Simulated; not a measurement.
# Charge state −2 of V_Al in AlH3 (Fd-3m), part 2 of 2

One charge state (−2) of a vacancy in AlH3 (Fd-3m), run in a cell of 64 host atoms with 1 Al taken out.

Plane-wave PAW DFT, PBEsol; relaxation and single points of a defect supercell at fixed charge in a uniform background.

So far: The starting structure; Relaxing the atoms, PBEsol.

## Step 2: Relaxing the atoms, PBEsol (continued)

Level of this step: plane-wave PAW DFT, PBEsol; relaxation of all atoms of a defect supercell at fixed charge in a uniform background.

The steps of the relaxation:

| step | energy less that of the first step (eV) | largest force component (eV/Å) |
| --- | --- | --- |
| 1 | 0.0000 | 1.5840 |
| 2 | -1.1137 | 0.3950 |
| 3 | -1.1935 | 0.6418 |
| 4 | -1.2866 | 0.1959 |
| 5 | -1.3073 | 0.0680 |
| 6 | -1.3193 | 0.0947 |
| 7 | -1.3628 | 0.2344 |
| 8 | -1.4833 | 0.3905 |
| 9 | -1.6644 | 0.5179 |
| 10 | -1.5563 | 2.4552 |
| 11 | -1.7436 | 0.2038 |
| 12 | -1.7589 | 0.1203 |
| 13 | -1.7626 | 0.0757 |
| 14 | -1.7599 | 0.0900 |
| 15 | -1.7646 | 0.0139 |

Relaxation steps 10, 14 were tried and not accepted.

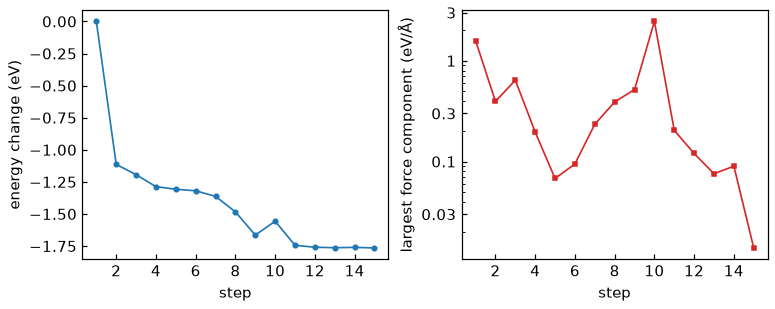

Energy and largest force along the relaxation.

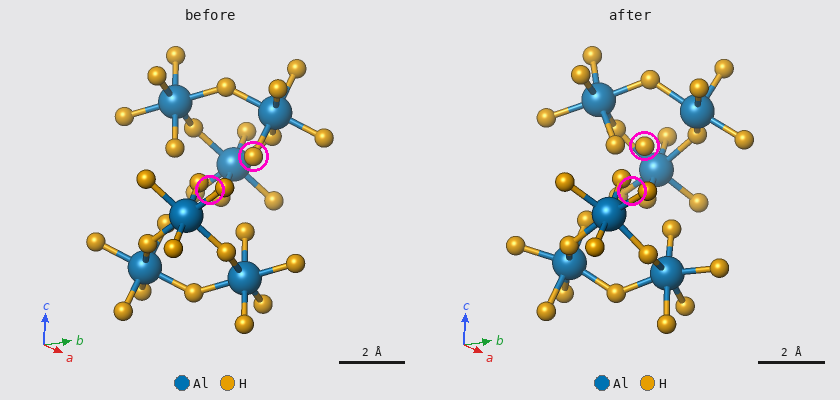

Before and after: the atoms that start within 5 Å of the centre. H39, which moves most, is ringed if it is among them. A ring with no atom in it marks the empty centre.

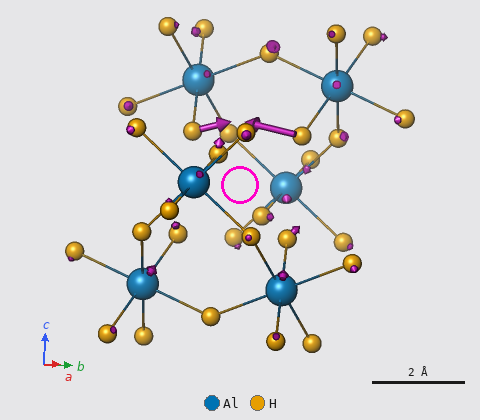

Displacements in the relaxation from the typed sites near the centre, exaggerated, the mean shift taken out; the longest in the cell stands for 1.07 Å. A ring marks the centre wherever it is empty.

The atoms that moved most (Å, from the sites as typed, ahead of the random displacement, the mean shift of all atoms taken out):

| atom | dx | dy | dz | length |
| --- | --- | --- | --- | --- |
| H39 | -0.871 | -0.601 | 0.184 | 1.074 |
| H26 | 0.377 | 0.441 | 0.168 | 0.604 |
| H23 | -0.229 | 0.204 | 0.153 | 0.343 |
| Al14 | -0.051 | 0.142 | 0.172 | 0.229 |
| Al10 | -0.100 | 0.063 | 0.176 | 0.212 |
| H42 | 0.091 | -0.037 | 0.179 | 0.204 |
| H48 | -0.172 | -0.067 | -0.057 | 0.193 |
| H50 | 0.071 | 0.100 | 0.139 | 0.186 |

The largest force component ends at 0.0139 eV/Å, within the tolerance of 0.02 eV/Å. The energy fell by 1.76 eV, counted from the randomly displaced start.

Neighbours of the ideal centre at the end:

| atom | distance (Å) |
| --- | --- |
| H39 | 1.428 |
| H26 | 1.510 |
| H62 | 1.687 |
| H19 | 1.697 |
| H50 | 1.724 |
| H42 | 1.881 |
| Al14 | 2.973 |
| Al10 | 2.997 |

Among the atoms that came to bonding distance: H26–H39 0.90 Å (from 2.51).

## Step 3: Single point on the relaxed structure

Defect states can disperse in a cell of this size, so the energy is taken again at a 2×2×2 shifted mesh, on the relaxed structure. This run also reports how far each state near the gap is spread, and the spin density at the nuclei.

The sampling is now a 2×2×2 shifted mesh.

File qm2_M1.point/input.yaml:

```yaml
crystal:
  checkpoint: "../qm2_M1.relax_smeared.run"
  host: checkpoint
total_charge: -2
basis:
  ecutwfc: 420
  xc_grid: 2
hamiltonian:
  xc: pbesol
kpoints:
  mp_grid: { grid: [2, 2, 2], shift: [0.5, 0.5, 0.5] }
magnetization:
  spin_polarized: true
  initial_magnetization: 1
  spin_locking: { lock_magnetization: hard }
scf:
  occupations: { method: fermi_dirac, width: 0.01 }
  max_iter: 60
output:
  forces: true
  eigenvalues: true
  charged_corrections:
    epsilon: 3.61
    static_epsilon: 7.73
    defect_position: [0.625, 0.375, 0.375]
  eigenstates: { localisation: true }
  populations: true
  efg: {}
checkpoint:
  read: "../qm2_M1.relax_smeared.run"
  write: "../qm2_M1.point.run"
  compress: false
  write_wavefunctions: false
  write_every: 100000
```

Command:

```
$ dft run input.yaml --threads 4 --pin off --max-ram 7536MiB --backend cpu --events-out ev --progress --plain --runs-dir out
```

Numbers of over 12 decimals in the logs are rounded to 6 here.

Log:

```text
[...]
crystal.checkpoint: the structure is that of <dir>, a `relax` run, at its step 15: its result, under pbesol at a charge of -2 e; 63 atoms read, 0 with a starting moment; crystal.structure_sha256 for this input is
[...]
Crystal: 63 atoms, lattice volume = 734.122 Å³
Basis set: ecut = 420 eV, 14363 PW (Γ), exchange–correlation on 128×128×128 points (8 copies of the dense FFT grid, shifted against one another)
Bands: 111, of which v1, the nominal top of the filled ones, is band 48 counted from 1 (47 counted from 0)
Symmetry: 1 space group operations
[...]
k-points: 4 of 8 (time reversal used)
[...]
Stability of the state it starts from, as read at its close in the collinear treatment: not read negative (Ritz values of 1 − χ₀K, real part plus size of imaginary part, from 1.0 to 1.3, by its mixing steps under no symmetry); [...]
Starting moments: Σ|m| = 1 μB on 63 of 63 sites; this step starts from the density that it was given
[...]
iter 1 solved again at ethr=4.30e-6 eV; its pass at ethr=3.10e-3 eV (dr2=4.09e-3 eV) is discarded
[...]
SCF iter   6: F=-8612.485994 eV  HF=-8612.485994 eV  |F-HF|=1.40e-8  |Δ(HF+E_count)|=   1.54e-7  Δρ=4.00e-7 (↑4.00e-7 ↓3.76e-7)  dr2=1.14e-8  dr2_m=1.43e-10  M=1.000 μB ∫|m|=1.049 μB  ethr=9.18e-11  ⟨swp⟩=4.1  Hψ=2048  notcnv=0
SCF 1 converged in 6 iterations: F = -8612.485994 eV  dr2 = 1.14e-8
[...]
SCF converged after 6 iterations
[...]
Magnetization: 1.0000 μB (48.0000 up, 47.0000 down)
Absolute magnetization: 1.0534 μB (∫|ρ↑−ρ↓|, with the PAW one-centre terms)
[...]
Per-site moments (μB) at R_I (Å): [(0.000336673, 0.696741), (6.185428817460857e-5, 0.703142), (0.000803317, 0.697653), [... 60 left out ...]
Free energy (F): -8612.485994 eV
[...]
Internal energy: -8612.485994 eV  (E = F + TS)
E sigma→0 (E₀):  -8612.485994 eV
Fermi energy:    1.649944 (↑ 2.116096, ↓ 0.924496) eV
[...]
--- Forces (eV/Å), atoms counted from 1 ---
  atom   1  Al     0.00987356     0.00114607     0.00022814
  atom   2  Al    -0.00046358    -0.00306907    -0.00579815
  [... 2 atoms left out ...]
  atom   5  Al     0.00454966     0.02740337    -0.00275630
  atom   6  Al    -0.00381544    -0.00899770    -0.01311497
  [... 3 atoms left out ...]
  atom  10  Al     0.00738151    -0.02360967    -0.03200820
  [... 3 atoms left out ...]
  atom  14  Al     0.00221073    -0.01179932    -0.00902525
  [... 4 atoms left out ...]
  atom  19  H      0.01651528    -0.00986153    -0.01227741
  [... 6 atoms left out ...]
  atom  26  H      0.01047703     0.00094960     0.00584150
  [... 12 atoms left out ...]
  atom  39  H     -0.00881198     0.03691378     0.03233489
  [... 2 atoms left out ...]
  atom  42  H      0.00382991    -0.01608521     0.00614233
  [... 7 atoms left out ...]
  atom  50  H     -0.02302065     0.01550282     0.01479931
  [... 11 atoms left out ...]
  atom  62  H      0.00721408    -0.00973169    -0.00564432
  [... 1 atom left out ...]
  max |Σ_I F_I| component: 2.45e-5 eV/Å
--- PAW observables at the nuclei: V_zz in 10²¹ V/m², potentials from the cell's mean, atoms counted from 1 ---
  [... 8 lines on atoms farther from the defect left out ...]
  atom   5  Al V_zz =    -4.154320   η = 0.0680   by run symmetry: allowed
            electrostatic potential = -1221.852770 V   contact ρ = 10041.324845 e/Å³   contact ρ_s (e/Å³): all electrons +0.029183, valence +0.031104
  atom   6  Al V_zz =    -3.623396   η = 0.1529   by run symmetry: allowed
[...]
atom  10  Al V_zz =    -3.485023   η = 0.1642   by run symmetry: allowed
[...]
atom  14  Al V_zz =    -3.274571   η = 0.2293   by run symmetry: allowed
[...]
atom  19  H  V_zz =    +0.924359   η = 0.0547   by run symmetry: allowed
[...]
atom  26  H  V_zz =    +1.250289   η = 0.3895   by run symmetry: allowed
[...]
atom  39  H  V_zz =    +1.268458   η = 0.1512   by run symmetry: allowed
[...]
atom  42  H  V_zz =    +0.974143   η = 0.0165   by run symmetry: allowed
[...]
atom  50  H  V_zz =    +0.941863   η = 0.0011   by run symmetry: allowed
[...]
atom  62  H  V_zz =    +0.921483   η = 0.0060   by run symmetry: allowed
[...]
--- Charged-cell corrections in eV (Makov–Payne, q = -2.000 e, ε = 3.610 of the electrons, 7.730 with the ions) ---
[...]
E_corr1          = +2.509132  (monopole, q²α_M/2εL)
  F Makov-Payne    = n/a  (the rows are of the electrons' constant alone; dft place-levels tells what screens the charge)
[...]
--- Band table (eV; the first three rows and the last of 8) ---
[...]
[... further k-points left out ...]
--- Löwdin populations: 63 sites ---
  site symbol       q [e]    m [muB]
     0     Al      2.3650     0.0037
     1     Al      2.3735     0.0020
  [... 2 atoms left out ...]
     4     Al      2.4734     0.0077
     5     Al      2.4626     0.0054
  [... 3 atoms left out ...]
     9     Al      2.4654     0.0076
  [... 3 atoms left out ...]
    13     Al      2.4662     0.0082
  [... 4 atoms left out ...]
    18      H      1.1985     0.0031
  [... 6 atoms left out ...]
    25      H      1.0065     0.1173
  [... 12 atoms left out ...]
    38      H      0.9773     0.1177
  [... 2 atoms left out ...]
    41      H      1.2219     0.0032
  [... 7 atoms left out ...]
    49      H      1.2001     0.0039
  [... 11 atoms left out ...]
    61      H      1.2053     0.0047
  [... 1 atom left out ...]
  spilling = 0.013255 (of n_electrons = 95.000000)
```

Wall time 43 s (4 threads of Arm Neoverse V1, shared host); peak memory 2 GiB.

Reading the cycles: dr2 is the Hartree energy of the density residual (eV), the measure of convergence; HF is the Harris–Foulkes estimate of the energy, which meets the free energy F at convergence.

Under PBEsol at a 2×2×2 shifted mesh the largest force component on this structure is 0.04 eV/Å.

From eigenstates.tsv, first k-point; energies on the run's zero. The participation number counts the atoms that a state is spread over, of 63; bands count from 0.

| spin | band | energy (eV) | occupation | participation | largest share on | share |
| --- | --- | --- | --- | --- | --- | --- |
| down | 41 | -1.275 | 1.00 | 35.8 | H19 | 0.06 |
| down | 42 | -1.173 | 1.00 | 39.1 | H52 | 0.05 |
| down | 43 | -0.992 | 1.00 | 29.8 | H62 | 0.10 |
| down | 44 | -0.742 | 1.00 | 10.0 | H42 | 0.27 |
| down | 45 | -0.572 | 1.00 | 10.8 | H62 | 0.24 |
| down | 46 | -0.209 | 1.00 | 13.7 | H19 | 0.18 |
| down | 47 | 2.023 | 0.00 | 15.6 | H39 | 0.16 |
| down | 48 | 2.964 | 0.00 | 40.7 | Al12 | 0.06 |
| down | 49 | 3.053 | 0.00 | 41.4 | Al3 | 0.06 |
| down | 50 | 3.258 | 0.00 | 39.0 | Al2 | 0.07 |
| down | 51 | 3.380 | 0.00 | 55.5 | Al4 | 0.03 |
| up | 42 | -1.191 | 1.00 | 38.8 | H52 | 0.05 |
| up | 43 | -1.014 | 1.00 | 29.8 | H62 | 0.10 |
| up | 44 | -0.763 | 1.00 | 9.9 | H42 | 0.27 |
| up | 45 | -0.615 | 1.00 | 11.3 | H62 | 0.24 |
| up | 46 | -0.235 | 1.00 | 13.7 | H19 | 0.17 |
| up | 47 | 1.316 | 1.00 | 12.3 | H39 | 0.19 |
| up | 48 | 2.936 | 0.00 | 41.8 | Al12 | 0.06 |
| up | 49 | 3.028 | 0.00 | 41.0 | Al3 | 0.06 |
| up | 50 | 3.221 | 0.00 | 40.6 | Al2 | 0.06 |
| up | 51 | 3.301 | 0.00 | 54.2 | Al1 | 0.04 |
| up | 52 | 3.468 | 0.00 | 53.4 | H40 | 0.03 |

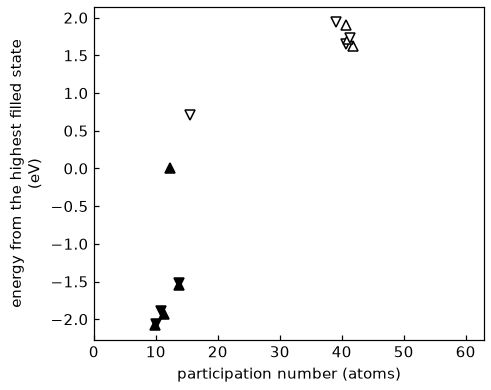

States next to the filling edge at the first k-point: energy against spread. Filled marks are occupied, open marks empty; triangles up and down are the spins.

Under PBEsol at the first k-point of a 2×2×2 shifted mesh, the highest filled state is spin up, spread over 12 of 63 atoms, and the lowest empty one, 0.71 eV above it, is spin down, spread over 16 of 63 atoms.

Löwdin populations of the atoms near the centre, and their excess over far atoms of the same element, which can also hold differences between inequivalent host sites (the log counts sites from 0):

| atom | distance from the centre (Å) | electrons | excess |
| --- | --- | --- | --- |
| H39 | 1.43 | 0.977 | -0.235 |
| H26 | 1.51 | 1.006 | -0.206 |
| H62 | 1.69 | 1.205 | -0.007 |
| H19 | 1.70 | 1.199 | -0.014 |
| H50 | 1.72 | 1.200 | -0.013 |
| H42 | 1.88 | 1.222 | 0.009 |
| Al14 | 2.97 | 2.466 | 0.100 |
| Al10 | 3.00 | 2.465 | 0.099 |

The atoms' spheres hold 0.22 of the 1 μB, none over 0.03 μB.

Contact couplings A = (2/3) μ0 ge μB gN μN ρs / (2S h), for each element's most abundant magnetic isotope:

| atom | isotope | distance from the centre (Å) | contact spin density (e/Å³) | A (MHz) |
| --- | --- | --- | --- | --- |
| Al15 | 27Al | 3.23 | 2.83 | 489.5 |
| Al8 | 27Al | 3.25 | 1.88 | 324.4 |
| H26 | 1H | 1.51 | 0.222 | 147.0 |
| H39 | 1H | 1.43 | 0.197 | 130.2 |
| H31 | 1H | 3.47 | 0.0850 | 56.3 |
| Al7 | 27Al | 5.48 | 0.319 | 55.1 |
| Al4 | 27Al | 5.48 | 0.299 | 51.7 |
| H33 | 1H | 3.29 | 0.0521 | 34.5 |
| Al14 | 27Al | 2.97 | 0.151 | 26.1 |
| H56 | 1H | 3.90 | 0.0346 | 22.9 |

## Step 4: Outcome

```json
{"charge": "−2", "total moment": "1.00 μB, locked in the input", "energy gained in the first finished relaxation of this state as set up": "1.76 eV, from the randomly displaced start", "largest displacement from the ideal sites": "1.07 Å", "atoms nearest to the centre": "H 1.43, H 1.51, H 1.69, H 1.70, H 1.72, H 1.88 Å", "highest filled state at the first k-point": "spin up, spread over 12 of 63 atoms", "lowest empty state at the first k-point": "0.71 eV above it, spin down, spread over 16 of 63 atoms", "largest contact hyperfine coupling": "490 MHz (27Al, Al15)"}
```

At charge −2 the cell relaxes by 1.76 eV from its start (a figure that depends in part on that start) in its first finished relaxation; after the last one (PBEsol) atoms stand up to 1.07 Å from the ideal sites; at the first k-point the highest filled state is spread over 12 of 63 atoms and the lowest empty one lies 0.71 eV above it. The energy fell by 1.765 eV from the randomly displaced start; against the sites as typed, H39 ends farthest off, by 1.07 Å, once the mean shift is taken out. Fixed occupations did not converge here, and a width of 0.01 eV did. What this leaves open: PBEsol makes the gap too small and tends to spread out bound carriers.

[Logs are printed without paths, hosts, clocks, repeated set-up lines and the standing remarks that a program may print on its own settings, such as how far it seeks lower states.]

[Hosts, paths, dates, database ids (printed as entryN), source tags and the programs' standing remarks are cut or masked in the printed files.]

[A defect's name tells the site on which it was built; relaxed atoms can leave that site.]

[For some hosts the program warned that the k-mesh of the response run may be too coarse for force constants and the static dielectric constant; such warnings are not shown here.]
